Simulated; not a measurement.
## Run report: YbMn₂Sb₂, geometry relaxation (part 1 of 2)

- system: YbMn₂Sb₂ (5 atoms in the cell)
- method: DFT PBE+U, scalar-relativistic, plane waves, PAW, Ueff = 6 eV on Yb f, spin-polarised

The structure derives from an entry of the Crystallography Open Database. Figures and captions count atoms from 1; the log counts them from 0 in places.

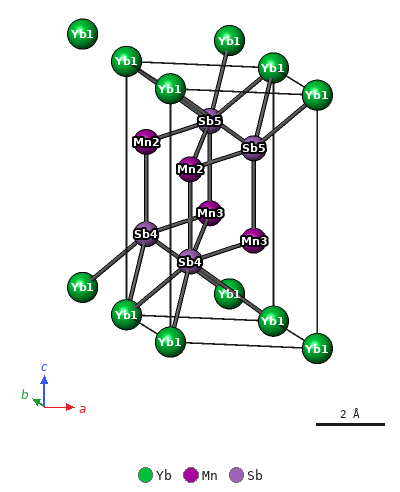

Fig. 1: The structure as given in the input (ball-and-stick view of the cell of the calculation, repeated 1 × 2 × 1, seen slightly off an axis; atoms are numbered from 1 in the order of the input). An atom can appear more than once, as a periodic image.

### The input
```yaml
crystal:
  lattice:
    - [4.4441707292, 0.0, 0.0]
    - [-2.2220853646, 3.8487647503, 0.0]
    - [0.0, 0.0, 7.6023893567]
  atoms:
    - { symbol: Yb, position: [0.0, 0.0, 0.0] }
    - { symbol: Mn, position: [0.3333333333, 0.6666666667, 0.6185262573], spin: 4.35 }
    - { symbol: Mn, position: [0.6666666667, 0.3333333333, 0.3814737427], spin: 4.35 }
    - { symbol: Sb, position: [0.3333333333, 0.6666666667, 0.2542096109] }
    - { symbol: Sb, position: [0.6666666667, 0.3333333333, 0.7457903891] }
basis:
  ecutwfc: 420
  ecutrho_ratio: 4
kpoints:
  mp_grid: { grid: [10, 10, 6] }
hamiltonian:
  xc: pbe
  hubbard:
    sites:
      - { species: Yb, l: f, u_eff: 6.0, starting_ns: start.occupation_matrices }
    ns_hold: { iters: 6 }
scf:
  occupations: { method: gaussian, width: 0.05 }
  lower_state_search: "off"
output:
  forces: true
  stress: true
  eigenvalues: true
  populations: true
magnetization:
  spin_polarized: true
relax:
  f_tol: 0.01
  max_steps: 40
  cell: { stress_tol: 0.1, fix: [volume] }
```

Launch command:
```bash
dft run input.yaml --threads 8 --pin off --max-ram 22528MiB --backend cpu --events-out ev --progress --plain --runs-dir out
```

### Output
```
Yb: projections on atomic orbitals take those of the free atom [Kr 4d10] 4f14 5s2 5p6 5d0 6s2, of charge +0.00 (hamiltonian.pseudopotentials.projection_atoms); the dataset's partial waves leave at most 1.5e-4 of an orbital's norm unspanned inside its sphere
Mn: projections on atomic orbitals take those of the free atom [Ne] 3s2 3p6 3d5 4s2, of charge +0.00 (hamiltonian.pseudopotentials.projection_atoms); the dataset's partial waves leave at most 9.0e-7 of an orbital's norm unspanned inside its sphere
Sb: projections on atomic orbitals take those of the free atom [Kr] 4d10 5s2 5p3, of charge +0.00 (hamiltonian.pseudopotentials.projection_atoms); the dataset's partial waves leave at most 3.6e-6 of an orbital's norm unspanned inside its sphere
hamiltonian.hubbard.sites[].starting_ns: atoms 0 take their starting occupation matrices from start.occupation_matrices, whose run converged (SHA-256 )
Engine: dft, x86_64-unknown-linux-gnu
Pseudopotentials: kind: paw
Pseudopotential: Yb, paw, valence charge 24, recommended cutoff 420 eV (normal), Yb.paw
Pseudopotential: Mn, paw, valence charge 15, recommended cutoff 420 eV (normal), Mn.paw
Pseudopotential: Sb, paw, valence charge 15, recommended cutoff 420 eV (normal), Sb.paw
Functional definition: PBE
  parameter kappa = 0.804
  parameter beta = 0.06672455060314922
  exchange = pbe_x(kappa = kappa, mu = beta*pi^2/3)
  correlation = pbe_c(beta = beta)
Crystal: 5 atoms, lattice volume = 130.036 Å³
Basis set: ecut = 420 eV, 2575 PW (Γ), exchange–correlation on 60×60×108 points (8 copies of the dense FFT grid, shifted against one another)
Bands: 56, of which v1, the nominal top of the filled ones, is band 42 counted from 1 (41 counted from 0)
Symmetry: 12 space group operations
Space group: P-3m1 (ITA 164), of the structure as read, at distance tolerance 5.1e-5 Å
Magnetic group: BNS 164.85 (UNI 1315), of the structure as read, at distance tolerance 5.1e-5 Å
k-points: 72 of 600
Non-local potential: Yb, projectors of the file, l = 0: 3, l = 1: 2, l = 2: 2, l = 3: 3
Non-local potential: Mn, projectors of the file, l = 0: 3, l = 1: 2, l = 2: 3, l = 3: 1
Non-local potential: Sb, projectors of the file, l = 0: 2, l = 1: 2, l = 2: 2, l = 3: 2
PAW form: soft (Blöchl's): semilocal exchange-correlation on the pseudo side does not see the compensation charge
PAW one-centre angular grid: Yb, 590 points (default); XC on 64 Gauss nodes
PAW one-centre angular grid: Mn, 590 points (default); XC on 64 Gauss nodes
PAW one-centre angular grid: Sb, 590 points (default); XC on 64 Gauss nodes
Initial density: superposition of atomic densities (chi_scale 0.1, normalization cell)
Starting moments: Σ|m| = 8.7 μB on 2 of 5 sites
Initial wavefunctions: pseudopotential atomic-orbital guess
Functional: x = pbe(κ = 0.804, μ = 0.2195149727645171), c = pbe(β = 0.06672455060314922)
SCF iter   1: F=—  HF=-34561.925299 eV  |F-HF|=—  |Δ(HF+E_count)|=         —  Δρ=4.50e-2 (↑1.70e-2 ↓4.50e-2)  dr2=4.50e0  dr2_m=4.99e-1  M=7.841 μB ∫|m|=8.054 μB  β_m=0.30  ethr=3.10e-3  ⟨swp⟩=7.0  Hψ=32273  notcnv=0  defer=12
preconditioner: auto → Kerker (q_TF=auto, 2.537 Å⁻¹)  [metal: Δε(μ)=0.004 eV  Ē_g=6.650 eV  σ=0.050 eV  W_gap=0.05  n_scr=36 (ndim 8)  ℏωp=20.6 eV  f_vac=0.007  D(μ)=10.79/eV (n_scr^D=134)]
spin=Collinear: Kerker preconditioning applied to the charge; magnetization (m = ρ↑ − ρ↓) channel mixes plain (no charge-response kernel on spin).
SCF iter   2: F=—  HF=-34561.794561 eV  |F-HF|=—  |Δ(HF+E_count)|=   1.31e-1  Δρ=1.38e-2 (↑1.30e-2 ↓1.38e-2)  dr2=4.20e-1  dr2_m=1.37e-1  M=8.477 μB ∫|m|=8.603 μB  β_m=1.00  ethr=3.10e-3  ⟨swp⟩=3.0  Hψ=13556  notcnv=0  defer=813
SCF iter   3: F=—  HF=-34562.133226 eV  |F-HF|=—  |Δ(HF+E_count)|=   3.39e-1  Δρ=7.73e-3 (↑7.15e-3 ↓7.73e-3)  dr2=2.99e-1  dr2_m=7.53e-3  M=8.631 μB ∫|m|=8.808 μB  β_m=1.00  ethr=5.00e-4  ⟨swp⟩=2.8  Hψ=16323  notcnv=0  defer=799
SCF iter   4: F=—  HF=-34562.109780 eV  |F-HF|=—  |Δ(HF+E_count)|=   2.34e-2  Δρ=5.91e-3 (↑5.91e-3 ↓4.78e-3)  dr2=1.43e-1  dr2_m=8.16e-4  M=8.605 μB ∫|m|=8.807 μB  β_m=1.00  ethr=3.56e-4  ⟨swp⟩=3.0  Hψ=15227  notcnv=0  defer=797
SCF iter   5: F=—  HF=-34562.100237 eV  |F-HF|=—  |Δ(HF+E_count)|=   9.54e-3  Δρ=3.45e-3 (↑3.45e-3 ↓2.10e-3)  dr2=2.80e-2  dr2_m=2.20e-3  M=8.662 μB ∫|m|=8.862 μB  β_m=1.00  ethr=1.70e-4  ⟨swp⟩=2.7  Hψ=12354  notcnv=0  defer=790
SCF iter   6: F=—  HF=-34562.110608 eV  |F-HF|=—  |Δ(HF+E_count)|=   1.04e-2  Δρ=2.66e-3 (↑2.57e-3 ↓2.66e-3)  dr2=2.87e-2  dr2_m=3.50e-4  M=8.711 μB ∫|m|=8.912 μB  β_m=1.00  ethr=3.34e-5  ⟨swp⟩=2.3  Hψ=14928  notcnv=0  defer=788
SCF iter   7: F=—  HF=-34562.113789 eV  |F-HF|=—  |Δ(HF+E_count)|=   3.18e-3  Δρ=9.37e-4 (↑9.21e-4 ↓9.37e-4)  dr2=4.39e-3  dr2_m=1.00e-4  M=8.685 μB ∫|m|=8.891 μB  β_m=0.30  ethr=3.34e-5  ⟨swp⟩=2.1  Hψ=11254  notcnv=0  defer=788
Mixer restart at iter 7: flushing history
spin-set hold released at iteration 7 (site moments contracting): the magnetisation degrees of freedom join the quasi-Newton model from the next iteration; the mixer history was flushed
SCF iter   8: F=—  HF=-34562.115349 eV  |F-HF|=—  |Δ(HF+E_count)|=         —  Δρ=5.27e-4 (↑4.92e-4 ↓5.27e-4)  dr2=1.43e-3  dr2_m=7.11e-5  M=8.685 μB ∫|m|=8.891 μB  β_m=0.30  ethr=5.23e-6  ⟨swp⟩=2.0  Hψ=12507  notcnv=0  defer=788
SCF iter   9: F=—  HF=-34562.116266 eV  |F-HF|=—  |Δ(HF+E_count)|=   9.17e-4  Δρ=4.48e-4 (↑3.97e-4 ↓4.48e-4)  dr2=1.01e-3  dr2_m=5.67e-5  M=8.683 μB ∫|m|=8.890 μB  β_m=0.65  ethr=1.70e-6  ⟨swp⟩=2.0  Hψ=10490  notcnv=0  defer=786
SCF iter  10: F=—  HF=-34562.117972 eV  |F-HF|=—  |Δ(HF+E_count)|=   1.71e-3  Δρ=5.28e-4 (↑5.18e-4 ↓5.28e-4)  dr2=1.06e-3  dr2_m=5.22e-6  M=8.684 μB ∫|m|=8.890 μB  β_m=0.50  ethr=1.20e-6  ⟨swp⟩=2.0  Hψ=13176  notcnv=0  defer=786
SCF iter  11: F=—  HF=-34562.117593 eV  |F-HF|=—  |Δ(HF+E_count)|=   3.80e-4  Δρ=1.55e-4 (↑1.31e-4 ↓1.55e-4)  dr2=9.28e-5  dr2_m=6.18e-6  M=8.682 μB ∫|m|=8.888 μB  β_m=0.75  ethr=1.20e-6  ⟨swp⟩=2.3  Hψ=14713  notcnv=0  defer=785
SCF iter  12: F=—  HF=-34562.117655 eV  |F-HF|=—  |Δ(HF+E_count)|=   6.27e-5  Δρ=4.19e-5 (↑4.19e-5 ↓4.17e-5)  dr2=2.24e-5  dr2_m=1.04e-7  M=8.682 μB ∫|m|=8.888 μB  β_m=0.77  ethr=1.10e-7  ⟨swp⟩=2.0  Hψ=13083  notcnv=0  defer=785
SCF iter  13: F=—  HF=-34562.117662 eV  |F-HF|=—  |Δ(HF+E_count)|=   6.74e-6  Δρ=3.15e-5 (↑3.07e-5 ↓3.15e-5)  dr2=1.07e-5  dr2_m=2.63e-8  M=8.683 μB ∫|m|=8.888 μB  β_m=0.88  ethr=2.67e-8  ⟨swp⟩=2.2  Hψ=12924  notcnv=0  defer=785
SCF iter  14: F=—  HF=-34562.117668 eV  |F-HF|=—  |Δ(HF+E_count)|=   6.11e-6  Δρ=5.72e-5 (↑5.40e-5 ↓5.72e-5)  dr2=1.60e-5  dr2_m=9.08e-8  M=8.682 μB ∫|m|=8.887 μB  β_m=0.68  ethr=1.28e-8  ⟨swp⟩=2.0  Hψ=13112  notcnv=0  defer=785
SCF iter  15: F=—  HF=-34562.117666 eV  |F-HF|=—  |Δ(HF+E_count)|=   2.12e-6  Δρ=8.56e-6 (↑8.56e-6 ↓7.49e-6)  dr2=6.29e-7  dr2_m=5.19e-9  M=8.682 μB ∫|m|=8.888 μB  β_m=0.72  ethr=1.28e-8  ⟨swp⟩=2.0  Hψ=12753  notcnv=0  defer=785
SCF iter  16: F=—  HF=-34562.117666 eV  |F-HF|=—  |Δ(HF+E_count)|=   4.34e-7  Δρ=5.23e-6 (↑3.13e-6 ↓5.23e-6)  dr2=2.09e-7  dr2_m=3.54e-9  M=8.682 μB ∫|m|=8.888 μB  β_m=0.86  ethr=7.49e-10  ⟨swp⟩=2.1  Hψ=13210  notcnv=0  defer=785
SCF iter  17: F=-34562.117666 eV  HF=-34562.117666 eV  |F-HF|=1.48e-8  |Δ(HF+E_count)|=   2.48e-8  Δρ=1.96e-6 (↑1.68e-6 ↓1.96e-6)  dr2=3.14e-8  dr2_m=1.50e-9  M=8.682 μB ∫|m|=8.888 μB  ethr=1.19e-10  ⟨swp⟩=12.4  Hψ=41156  notcnv=0
SCF 1 converged in 17 iterations: F = -34562.117666 eV  dr2 = 3.14e-8
  greatest PAW one-centre occupation: 1.003 electrons in one spin orbital (limit 2), on the Mn atom at site 2 (counted from 0), in its partial waves of l = 1
relax step   1: F+E_penalty+E_count = -34562.11766646 eV  Δ(F+E_penalty+E_count) = +0.000e0 eV  max|allowed force component| = 9.363e-3 eV/Å  Δτ_max = 0.0000 Å  P = +0.032 GPa  Ω = 130.036 Å³  fix = [volume]  reactions: volume +0.032 GPa  (17 SCF iters, dr2 threshold 1.00e-7 eV, accepted)
Initial density: handed on by an earlier stage of this run
Starting moments: Σ|m| = 8.7 μB on 2 of 5 sites; this step starts from the density that it was given
Initial wavefunctions: pseudopotential atomic-orbital guess (no wavefunctions were taken with the density)
iter 1 solved again at ethr=2.35e-7 eV; its pass at ethr=3.10e-3 eV (dr2=1.97e-4 eV) is discarded
SCF iter   1: F=—  HF=-34562.117667 eV  |F-HF|=—  |Δ(HF+E_count)|=         —  Δρ=1.99e-6 (↑1.91e-6 ↓1.99e-6)  dr2=3.77e-8  dr2_m=1.68e-9  M=8.682 μB ∫|m|=8.888 μB  β_m=0.30  ethr=2.35e-7  ⟨swp⟩=3.9  Hψ=60593  notcnv=0
eigensolver tolerance schedule: the retry pair's looser diagonalisation over-reported the residual by 5227.63 of it (diagonalisation noise at 0.66 of the residual, at the tolerance the schedule requests for it); recorded, not acted on — ethr = c·dr2/N_el stays at c = 1.0e-1
preconditioner: auto → Kerker (q_TF=auto, 2.537 Å⁻¹)  [metal: Δε(μ)=0.008 eV  Ē_g=6.300 eV  σ=0.050 eV  W_gap=0.09  n_scr=36 (ndim 8)  ℏωp=20.6 eV  f_vac=0.021  D(μ)=3.11/eV (n_scr^D=22)]
spin=Collinear: Kerker preconditioning applied to the charge; magnetization (m = ρ↑ − ρ↓) channel mixes plain (no charge-response kernel on spin).
SCF iter   2: F=—  HF=-34562.117666 eV  |F-HF|=—  |Δ(HF+E_count)|=   1.83e-7  Δρ=2.16e-6 (↑1.11e-6 ↓2.16e-6)  dr2=2.12e-8  dr2_m=1.34e-9  M=8.682 μB ∫|m|=8.888 μB  β_m=0.50  ethr=4.49e-11  ⟨swp⟩=3.7  Hψ=21918  notcnv=0
SCF iter   3: F=—  HF=-34562.117666 eV  |F-HF|=—  |Δ(HF+E_count)|=   1.45e-9  Δρ=1.34e-6 (↑1.03e-6 ↓1.34e-6)  dr2=1.39e-8  dr2_m=6.05e-10  M=8.682 μB ∫|m|=8.888 μB  β_m=0.75  ethr=2.53e-11  ⟨swp⟩=1.1  Hψ=8385  notcnv=0
SCF iter   4: F=—  HF=-34562.117666 eV  |F-HF|=—  |Δ(HF+E_count)|=   5.89e-9  Δρ=1.36e-6 (↑1.36e-6 ↓1.22e-6)  dr2=1.12e-8  dr2_m=2.53e-11  M=8.682 μB ∫|m|=8.888 μB  β_m=0.55  ethr=1.65e-11  ⟨swp⟩=2.3  Hψ=11749  notcnv=0
SCF iter   5: F=—  HF=-34562.117666 eV  |F-HF|=—  |Δ(HF+E_count)|=   3.57e-9  Δρ=6.45e-7 (↑4.72e-7 ↓6.45e-7)  dr2=2.79e-9  dr2_m=1.74e-11  M=8.682 μB ∫|m|=8.888 μB  β_m=0.58  ethr=1.34e-11  ⟨swp⟩=2.7  Hψ=13828  notcnv=0
SCF iter   6: F=—  HF=-34562.117666 eV  |F-HF|=—  |Δ(HF+E_count)|=  4.87e-10  Δρ=3.16e-7 (↑2.63e-7 ↓3.16e-7)  dr2=1.02e-9  dr2_m=7.67e-12  M=8.682 μB ∫|m|=8.888 μB  β_m=0.67  ethr=3.32e-12  ⟨swp⟩=2.0  Hψ=11933  notcnv=0
SCF iter   7: F=—  HF=-34562.117666 eV  |F-HF|=—  |Δ(HF+E_count)|=  5.82e-11  Δρ=1.50e-7 (↑1.43e-7 ↓1.50e-7)  dr2=2.52e-10  dr2_m=2.46e-12  M=8.682 μB ∫|m|=8.888 μB  β_m=0.67  ethr=1.22e-12  ⟨swp⟩=1.4  Hψ=8247  notcnv=0
Mixer restart at iter 7: flushing history
SCF iter   8: F=—  HF=-34562.117666 eV  |F-HF|=—  |Δ(HF+E_count)|=         —  Δρ=5.46e-8 (↑5.46e-8 ↓5.10e-8)  dr2=2.29e-11  dr2_m=9.53e-13  M=8.682 μB ∫|m|=8.888 μB  β_m=0.67  ethr=1.00e-12  ⟨swp⟩=1.4  Hψ=8540  notcnv=0
SCF iter   9: F=-34562.117666 eV  HF=-34562.117666 eV  |F-HF|=7.28e-12  |Δ(HF+E_count)|=  7.28e-12  Δρ=5.13e-8 (↑2.52e-8 ↓5.13e-8)  dr2=1.05e-11  dr2_m=5.48e-13  M=8.682 μB ∫|m|=8.888 μB  ethr=1.00e-12  ⟨swp⟩=4.0  Hψ=26364  notcnv=0
SCF 2 converged in 9 iterations: F = -34562.117666 eV  dr2 = 1.05e-11
relax step   2: F+E_penalty+E_count = -34562.11766648 eV  Δ(F+E_penalty+E_count) = -1.924e-8 eV  max|allowed force component| = 9.463e-3 eV/Å  Δτ_max = 0.0000 Å  P = +0.032 GPa  Ω = 130.036 Å³  fix = [volume]  reactions: volume +0.032 GPa  stress off target by 4.75e-3 GPa on what of the cell is left free  SCF on the basis re-selected at this cell (its energy is not comparable with the rows above)  (9 SCF iters)
```

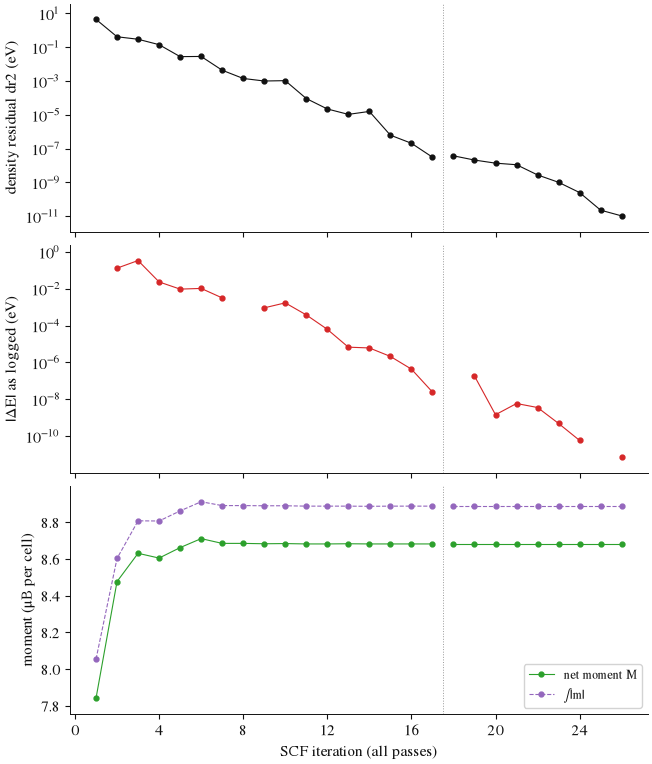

Fig. 2: Convergence of the self-consistent field: density residual dr2, size of the energy change and magnetic moment against the SCF iteration. The dotted lines part the SCF passes of the relaxation: geometry steps, rejected trials and re-solves on a re-selected basis. The passes take 17 and 9 iterations. The net moment goes from 7.8 to 8.7 μB per cell.

Timing: the PBE+U fixed-volume relaxation behind this (5 atoms in its input) took 54 s (wall time) on 8 threads of Intel Xeon at 2.5 GHz (Skylake/Cascade Lake), with a peak memory of 1.5 GiB. The host was shared with other jobs. The program was a development build.
